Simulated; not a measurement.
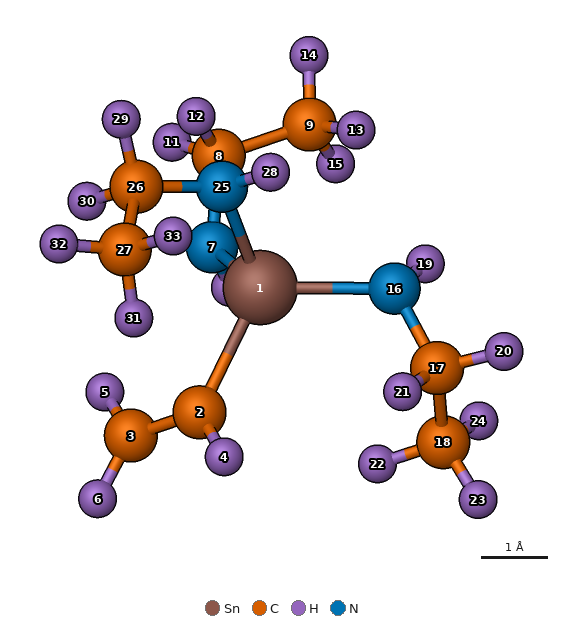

**Figure 1.** The input geometry (ball-and-stick view, seen at a tilt; atoms are numbered from 1 in the order of the input). Sticks mark near contacts. Bond lengths as drawn: C–C 1.35 to 1.53 Å, C–H 1.10 to 1.12 Å, C–N 1.46 Å, C–Sn 2.16 Å, H–N 1.03 Å and N–Sn 2.06 to 2.08 Å.

# Molecular dynamics of C₈H₂₁N₃Sn (part 1 of 3)

- system: C₈H₂₁N₃Sn (Sn(vinyl)(NHEt)3)
- method: RKS r2SCAN-d3bj/def2-SVP

The geometry comes from this level: PBE-D4/def2-SVP. Figures and captions count atoms from 1; the log counts them from 0 in places.

**What the program printed**
```
Warning: the engine holds no damping parameters fitted to this dispersion correction and functional, so the run takes those fitted to r2scan beside the three-body term, which d3bj leaves out (hamiltonian.dispersion, under Limitations)
Functional definition: r2SCAN
  name "r2SCAN"
  cite "Furness, Kaplan, Ning, Perdew & Sun, J. Phys. Chem. Lett. 11, 8208 (2020) doi:10.1021/acs.jpclett.0c02405"
  cite "Furness, Kaplan, Ning, Perdew & Sun, J. Phys. Chem. Lett. 11, 9248 (2020) doi:10.1021/acs.jpclett.0c03077"
  parent r2scan
  parameter k0 = 0.174
  parameter k1 = 0.065
  parameter a1 = 4.9479
  exchange = r2scan_x(k0 = k0, k1 = k1, a1 = a1)
  correlation = r2scan_c
these checks for a lower state are left out or cut short: starts
3289 factors; their error is unknown
mean field evaluation 1: about -18892.1526 eV, gradient 1.1e2 eV
mean field evaluation 2: about -18842.6884 eV, gradient 1.8e2 eV
mean field evaluation 4: about -18923.3782 eV, gradient 1.3e1 eV
mean field evaluation 8: about -18923.8092 eV, gradient 5.7e-1 eV
mean field evaluation 16: about -18923.6683 eV, gradient 2.5e-2 eV
mean field -18923.66825505 eV, -695.4319814501 hartree, gradient 5.3e-5 eV, S^2 0.000000; 0 other end points of the search recorded, 0 dependent functions left out
the calculation of the forces begins
reference -18923.66827337 eV, -695.4319821232 hartree; 56, 56 occupied and 229, 229 virtual orbitals, 3289 factors
md step     0: t =     0.00 fs  T =   700.0 K  F+E_penalty+E_count = -18923.97195127 eV  E_kin = 2.804942 eV  conserved = -18921.16700930 eV  (36 SCF iters)
these checks for a lower state are left out or cut short: starts, cluster_reference, orbital_swaps, neighbouring_geometries, increment
3289 factors; their error is unknown
mean field evaluation 32: about -18922.4664 eV, gradient 1.1e-5 eV
mean field -18922.46642168 eV, -695.3878148882 hartree, gradient 1.1e-5 eV, S^2 0.000000; 0 other end points of the search recorded, 0 dependent functions left out
the calculation of the forces begins
reference -18922.46644006 eV, -695.3878155638 hartree; 56, 56 occupied and 229, 229 virtual orbitals, 3289 factors
md step     1: t =     2.00 fs  T =   476.2 K  F+E_penalty+E_count = -18922.77037573 eV  E_kin = 1.908144 eV  conserved = -18920.86223154 eV  (33 SCF iters, 3 dispersion substeps)
[... from here on the SCF iterations and repeated set-up lines of each step are left out, up to the last step ...]
md step     2: t =     4.00 fs  T =   366.5 K  F+E_penalty+E_count = -18922.48257323 eV  E_kin = 1.468753 eV  conserved = -18921.01381998 eV  (33 SCF iters, 3 dispersion substeps)
md step     3: t =     6.00 fs  T =   259.1 K  F+E_penalty+E_count = -18922.05310793 eV  E_kin = 1.038371 eV  conserved = -18921.01473691 eV  (33 SCF iters, 3 dispersion substeps)
md step     4: t =     8.00 fs  T =   172.7 K  F+E_penalty+E_count = -18921.51969170 eV  E_kin = 0.692108 eV  conserved = -18920.82758338 eV  (33 SCF iters, 3 dispersion substeps)
md step     5: t =    10.00 fs  T =   379.2 K  F+E_penalty+E_count = -18922.64268188 eV  E_kin = 1.519338 eV  conserved = -18921.12334408 eV  (32 SCF iters, 3 dispersion substeps)
md step     6: t =    12.00 fs  T =   371.5 K  F+E_penalty+E_count = -18922.45579302 eV  E_kin = 1.488713 eV  conserved = -18920.96708044 eV  (33 SCF iters, 3 dispersion substeps)
md step     7: t =    14.00 fs  T =   372.0 K  F+E_penalty+E_count = -18922.48272434 eV  E_kin = 1.490613 eV  conserved = -18920.99211165 eV  (33 SCF iters, 3 dispersion substeps)
md step     8: t =    16.00 fs  T =   418.5 K  F+E_penalty+E_count = -18922.75607797 eV  E_kin = 1.676859 eV  conserved = -18921.07921859 eV  (32 SCF iters, 3 dispersion substeps)
md step     9: t =    18.00 fs  T =   294.6 K  F+E_penalty+E_count = -18922.13002357 eV  E_kin = 1.180676 eV  conserved = -18920.94934804 eV  (32 SCF iters, 3 dispersion substeps)
md step    10: t =    20.00 fs  T =   315.0 K  F+E_penalty+E_count = -18922.27697158 eV  E_kin = 1.262229 eV  conserved = -18921.01474302 eV  (33 SCF iters, 3 dispersion substeps)
md step    11: t =    22.00 fs  T =   318.2 K  F+E_penalty+E_count = -18922.29687888 eV  E_kin = 1.275188 eV  conserved = -18921.02169040 eV  (32 SCF iters, 3 dispersion substeps)
md step    12: t =    24.00 fs  T =   279.4 K  F+E_penalty+E_count = -18922.05906604 eV  E_kin = 1.119457 eV  conserved = -18920.93960868 eV  (33 SCF iters, 3 dispersion substeps)
md step    13: t =    26.00 fs  T =   398.6 K  F+E_penalty+E_count = -18922.67134600 eV  E_kin = 1.597389 eV  conserved = -18921.07395714 eV  (33 SCF iters, 3 dispersion substeps)
md step    14: t =    28.00 fs  T =   385.6 K  F+E_penalty+E_count = -18922.50025427 eV  E_kin = 1.545195 eV  conserved = -18920.95505881 eV  (34 SCF iters, 3 dispersion substeps)
md step    15: t =    30.00 fs  T =   411.2 K  F+E_penalty+E_count = -18922.66505536 eV  E_kin = 1.647721 eV  conserved = -18921.01733451 eV  (32 SCF iters, 3 dispersion substeps)
md step    16: t =    32.00 fs  T =   388.3 K  F+E_penalty+E_count = -18922.61045570 eV  E_kin = 1.556068 eV  conserved = -18921.05438736 eV  (32 SCF iters, 3 dispersion substeps)
md step    17: t =    34.00 fs  T =   335.5 K  F+E_penalty+E_count = -18922.31005175 eV  E_kin = 1.344565 eV  conserved = -18920.96548654 eV  (31 SCF iters, 3 dispersion substeps)
md step    18: t =    36.00 fs  T =   369.2 K  F+E_penalty+E_count = -18922.51082276 eV  E_kin = 1.479531 eV  conserved = -18921.03129148 eV  (32 SCF iters, 3 dispersion substeps)
md step    19: t =    38.00 fs  T =   342.9 K  F+E_penalty+E_count = -18922.37369423 eV  E_kin = 1.374197 eV  conserved = -18920.99949690 eV  (32 SCF iters, 3 dispersion substeps)
md step    20: t =    40.00 fs  T =   321.0 K  F+E_penalty+E_count = -18922.29339165 eV  E_kin = 1.286163 eV  conserved = -18921.00722848 eV  (33 SCF iters, 3 dispersion substeps)
md step    21: t =    42.00 fs  T =   301.8 K  F+E_penalty+E_count = -18922.24440946 eV  E_kin = 1.209258 eV  conserved = -18921.03515129 eV  (15 SCF iters, 3 dispersion substeps)
md step    22: t =    44.00 fs  T =   273.2 K  F+E_penalty+E_count = -18922.05244538 eV  E_kin = 1.094735 eV  conserved = -18920.95771026 eV  (33 SCF iters, 3 dispersion substeps)
md step    23: t =    46.00 fs  T =   342.4 K  F+E_penalty+E_count = -18922.38490881 eV  E_kin = 1.372110 eV  conserved = -18921.01279868 eV  (33 SCF iters, 3 dispersion substeps)
md step    24: t =    48.00 fs  T =   389.1 K  F+E_penalty+E_count = -18922.56757458 eV  E_kin = 1.559294 eV  conserved = -18921.00828040 eV  (33 SCF iters, 3 dispersion substeps)
these checks for a lower state are left out or cut short: starts, cluster_reference, orbital_swaps, neighbouring_geometries, increment
3289 factors; their error is unknown
mean field -18922.22851743 eV, -695.3790720686 hartree, gradient 2.2e-5 eV, S^2 0.000000; 0 other end points of the search recorded, 0 dependent functions left out
the calculation of the forces begins
reference -18922.22853535 eV, -695.3790727268 hartree; 56, 56 occupied and 229, 229 virtual orbitals, 3289 factors
these checks for a lower state are left out or cut short: starts
3289 factors; their error is unknown
mean field -18922.22851743 eV, -695.3790720685 hartree, gradient 4.1e-5 eV, S^2 0.000000; 0 other end points of the search recorded, 0 dependent functions left out
the calculation of the forces begins
reference -18922.22853535 eV, -695.3790727268 hartree; 56, 56 occupied and 229, 229 virtual orbitals, 3289 factors
md step    25: t =    50.00 fs  T =   385.5 K  F+E_penalty+E_count = -18922.53981755 eV  E_kin = 1.544765 eV  conserved = -18920.99505290 eV  (15 SCF iters, 3 dispersion substeps)
```

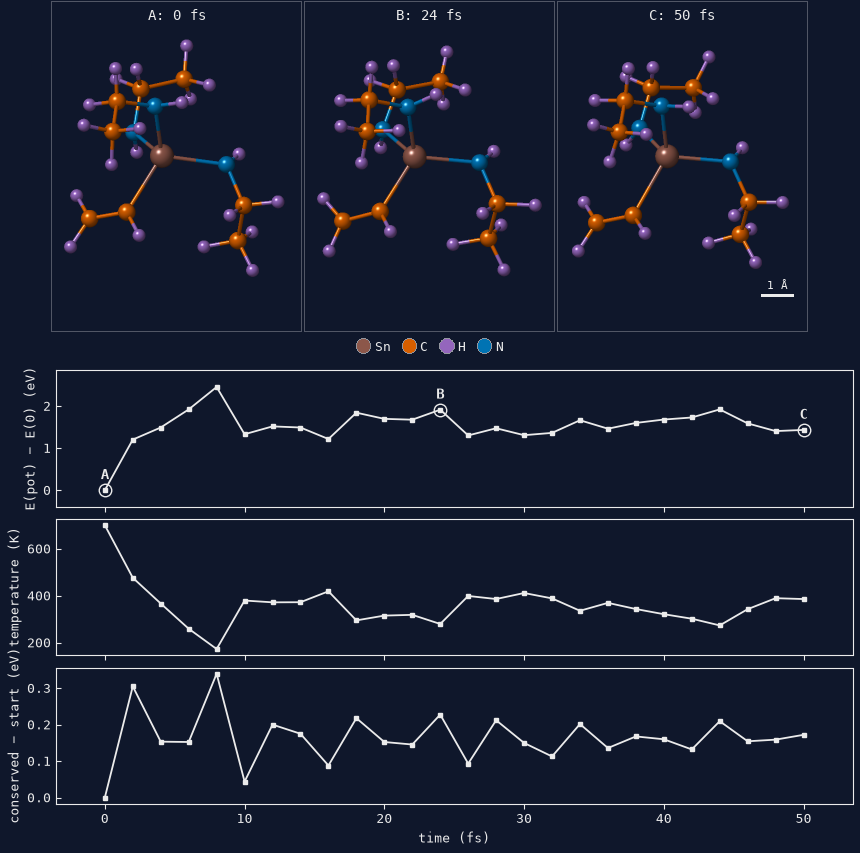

**Figure 2.** Frames of the molecular dynamics (ball-and-stick, seen at a tilt) above the curves, on which the letters mark them. The trajectory kept here has 26 frames over 50 fs. The temperature starts at 700 K, ranges from 173 to 700 K and averages 357 K over the second half. The potential energy ends 1.432 eV above its first value. The conserved quantity stays within 0.34 eV. After an unweighted best fit of the last frame on the first, the root-mean-square displacement is 0.26 Å, and H10 has moved furthest (0.59 Å).

```
Total energy: -18922.53983546 eV, -695.3905127950 hartree
Atom 0 at     0.004428     0.026527     0.099705 Å, force     0.036187     0.259836     1.742436 eV/Å
Atom 1 at    -0.408384     0.067517     2.287436 Å, force     1.690495    -0.435141    -0.836270 eV/Å
Atom 2 at     0.662510    -0.035929     3.121324 Å, force    -1.514612     0.228193    -0.251577 eV/Å
Atom 3 at    -1.455448     0.015973     2.595992 Å, force    -0.015077     0.220519     0.383947 eV/Å
Atom 4 at     1.698523    -0.085513     2.774760 Å, force     0.027438     0.071190    -0.133254 eV/Å
Atom 5 at     0.509001    -0.051578     4.209809 Å, force     0.109391    -0.112329     0.027451 eV/Å
Atom 6 at     1.998161     0.113847    -0.230515 Å, force     0.535933     0.962000     3.191378 eV/Å
Atom 7 at     2.526356    -0.095093    -1.507055 Å, force     0.172561     1.240781    -0.712240 eV/Å
Atom 8 at     2.279362     1.100262    -2.390143 Å, force    -0.103852     1.958320    -1.306613 eV/Å
Atom 9 at     2.665033     0.664217     0.378624 Å, force    -1.306449    -0.615682    -0.833551 eV/Å
Atom 10 at     3.526275    -0.346068    -1.352392 Å, force     2.560932    -0.403341    -0.144467 eV/Å
Atom 11 at     2.091434    -0.934105    -1.965825 Å, force    -0.954636    -1.653091    -0.787121 eV/Å
Atom 12 at     1.158517     1.060388    -2.412220 Å, force     0.467074     0.793382    -0.355459 eV/Å
Atom 13 at     2.621869     1.122889    -3.507163 Å, force    -0.269231    -0.392086     1.761077 eV/Å
Atom 14 at     2.629433     2.105223    -1.895593 Å, force    -0.642036    -1.645179    -0.768107 eV/Å
Atom 15 at    -1.279609     1.171764    -0.983775 Å, force    -0.256530    -0.230086    -0.680756 eV/Å
Atom 16 at    -2.207299     2.025716    -0.307058 Å, force     0.524736     0.119235     1.337823 eV/Å
Atom 17 at    -1.570733     3.120377     0.557309 Å, force    -1.588109     0.144863    -0.280010 eV/Å
Atom 18 at    -0.723543     1.684978    -1.649138 Å, force     0.152588     0.472093    -0.547450 eV/Å
Atom 19 at    -3.004593     2.467635    -0.929171 Å, force     0.247178    -0.004565    -0.531453 eV/Å
Atom 20 at    -2.777574     1.390603     0.400024 Å, force    -0.063467     0.004561    -0.006401 eV/Å
Atom 21 at    -0.984057     2.794357     1.378989 Å, force     0.745151    -1.147721     1.117730 eV/Å
Atom 22 at    -2.418611     3.622534     1.001891 Å, force    -0.455312     0.771581     0.501535 eV/Å
Atom 23 at    -0.949529     3.877712     0.120738 Å, force     0.380770     0.602028    -1.219824 eV/Å
Atom 24 at    -0.231279    -1.660487    -0.941164 Å, force    -2.760904    -2.234627    -0.373901 eV/Å
Atom 25 at    -0.231524    -3.012130    -0.267875 Å, force     0.752443     0.113183    -0.851704 eV/Å
Atom 26 at    -1.315893    -3.333763     0.744162 Å, force     0.756325     1.126613    -0.449840 eV/Å
Atom 27 at    -1.215303    -1.580152    -1.384760 Å, force     1.875147    -0.027218     0.603127 eV/Å
Atom 28 at    -0.257784    -3.758583    -1.096533 Å, force     0.017120     0.113396     0.261083 eV/Å
Atom 29 at     0.734279    -3.187078     0.255407 Å, force    -0.000066     0.321772    -0.361474 eV/Å
Atom 30 at    -1.154387    -2.744754     1.633834 Å, force    -0.322633     0.900165     0.546215 eV/Å
Atom 31 at    -1.245111    -4.314185     1.126987 Å, force     0.286268    -1.911440     0.225828 eV/Å
Atom 32 at    -2.300522    -3.228181     0.337803 Å, force    -1.084823     0.388797    -0.268154 eV/Å
Dipole moment:    -0.031821     0.144046     0.329244 e Å
Checks for a lower state left out: starts
```

**Trajectory as extended XYZ (Å, eV, eV/Å), 15 of the 26 frames kept, from step=0 to step=25**
```
33
Properties=species:S:1:pos:R:3:forces:R:3 step=0 time_fs=0.0 energy=-18923.97195 temperature=700.0
Sn   -0.0149    0.0242    0.0798    0.0801  -0.0716  -0.1229
C    -0.3127    0.0367    2.2159    0.0979  -0.0092   0.1226
C     0.7427   -0.1241    3.0370   -0.0997   0.0080  -0.0643
H    -1.3269    0.1658    2.6352    0.2136  -0.0260  -0.0504
H     1.7651   -0.2605    2.6413   -0.2311   0.0370   0.0753
H     0.6332   -0.1295    4.1377    0.0172   0.0029  -0.2515
N     2.0280    0.2545   -0.1329   -0.1572   0.2000   0.0079
C     2.6570   -0.0814   -1.4059    0.1005  -0.1312  -0.0599
C     2.4329    0.9210   -2.5443   -0.0263   0.0797  -0.0605
H     2.3632    1.1557    0.2306   -0.0661  -0.2440  -0.1157
H     3.7534   -0.2110   -1.2441   -0.2359   0.0389  -0.0282
H     2.2718   -1.0757   -1.7195    0.0808   0.2221   0.0756
H     1.3552    0.9853   -2.8092    0.2194  -0.0231   0.0693
H     2.9849    0.6293   -3.4630   -0.1216   0.0524   0.2120
H     2.7727    1.9393   -2.2572   -0.0724  -0.2206  -0.0499
N    -1.2516    1.3384   -0.9522    0.2440   0.0888   0.0478
C    -2.2763    2.0787   -0.2226   -0.1877   0.0004   0.0070
C    -1.7781    3.2179    0.6762    0.0721   0.0683   0.0413
H    -0.6990    1.9691   -1.5480   -0.1803  -0.1536   0.1715
H    -3.0113    2.4917   -0.9549    0.1764  -0.0879   0.1603
H    -2.8620    1.3561    0.3908    0.1485   0.1532  -0.1320
H    -1.1004    2.8328    1.4685   -0.1486   0.0769  -0.1798
H    -2.6182    3.7490    1.1725    0.1842  -0.1314  -0.1190
H    -1.2096    3.9675    0.0847   -0.1314  -0.1795   0.1255
N    -0.3285   -1.7571   -0.9098   -0.2148   0.1508   0.0680
C    -0.1976   -3.0340   -0.2184    0.1210  -0.1331  -0.0257
C    -1.3377   -3.3956    0.7417   -0.0961   0.0059   0.0541
H    -1.1940   -1.7040   -1.4618    0.2264  -0.0475   0.1574
H    -0.0936   -3.8455   -0.9783   -0.0310   0.1808   0.1655
H     0.7668   -3.0333    0.3372   -0.2103   0.0204  -0.1115
H    -1.4141   -2.6527    1.5641    0.0231  -0.1598  -0.1908
H    -1.1876   -4.3965    1.1996   -0.0204   0.2245  -0.1098
H    -2.3127   -3.4121    0.2091    0.2258   0.0075   0.1107
33
Properties=species:S:1:pos:R:3:forces:R:3 step=2 time_fs=4.0 energy=-18922.48257 temperature=366.5
Sn   -0.0127    0.0281    0.0890   -0.6685  -0.3129  -1.3947
C    -0.3026    0.0246    2.1714   -0.2056   0.4210   3.1989
C     0.7368   -0.1255    3.0720   -0.5699   0.5772  -2.4842
H    -1.3086    0.2567    2.6682    0.8778  -0.6007  -0.9011
H     1.7432   -0.1258    2.5714   -0.3925  -0.4683   0.9830
H     0.6022   -0.1222    4.1695    0.1581   0.0428  -0.3930
N     2.0129    0.2166   -0.1000    1.1963  -0.1248  -1.1362
C     2.6718   -0.0723   -1.4452   -0.6014  -1.7167   1.0617
C     2.4145    0.9486   -2.5217   -1.1466  -0.6627  -0.8891
H     2.2276    1.1512    0.2509    0.4597   0.1195  -0.1058
H     3.8321   -0.2735   -1.4381   -1.8379   0.3560   0.7416
H     2.1672   -1.0981   -1.7283    1.0213   1.6897   0.1529
H     1.3479    0.9449   -2.9100    0.7507   0.3309   0.7084
H     2.9773    0.6304   -3.3787    0.5563  -0.4396  -1.0517
H     2.8109    1.9450   -2.3680   -0.1674   0.6927   0.6550
N    -1.2799    1.3634   -0.9702    1.3314  -1.2862   0.7201
C    -2.2594    2.1121   -0.1870   -2.2654  -2.8576  -4.4222
C    -1.7732    3.1724    0.6282    1.6506   2.5260   2.9316
H    -0.7266    1.9320   -1.6173   -0.2017   0.1832   0.1971
H    -3.0155    2.3199   -1.0911    0.8632   0.7567   2.0922
H    -2.8489    1.3554    0.3796    0.2213   0.2855   0.1657
H    -1.0782    2.7797    1.4535   -0.8333   0.1348  -0.7802
H    -2.5889    3.7089    1.1606    0.2136  -0.0135  -0.1643
H    -1.1175    3.9322    0.1408   -0.5256  -0.2654  -0.2642
N    -0.3389   -1.7819   -0.8917   -0.2187   1.0669  -1.0986
C    -0.1724   -3.0331   -0.2619   -0.8714  -1.2716   1.7683
C    -1.3417   -3.3758    0.7308   -0.3695  -1.0939   0.7804
H    -1.1114   -1.7891   -1.5661    0.1148   0.2894   0.2622
H    -0.0787   -3.9296   -0.9144    0.1090   0.5112  -0.4727
H     0.7668   -2.9829    0.3012    0.2469  -0.2655   0.3008
H    -1.3415   -2.6803    1.5937   -0.1699   0.3278  -0.3889
H    -1.2841   -4.3833    1.2939    0.2332   0.9073  -1.1228
H    -2.3658   -3.3638    0.2329    1.0413   0.1607   0.3497
```

Time and hardware: the run behind this (33 atoms in its input) took 2 min of wall time on one NVIDIA H100 GPU, with 2 threads of AMD EPYC 7R13. Command: `dft run in.yaml --threads 2 --pin off --events-out ev --progress --plain --max-ram 32768MiB --backend cuda --devices 0, --max-vram 18GiB`. The host and GPU were shared with other jobs. The program was a development build.
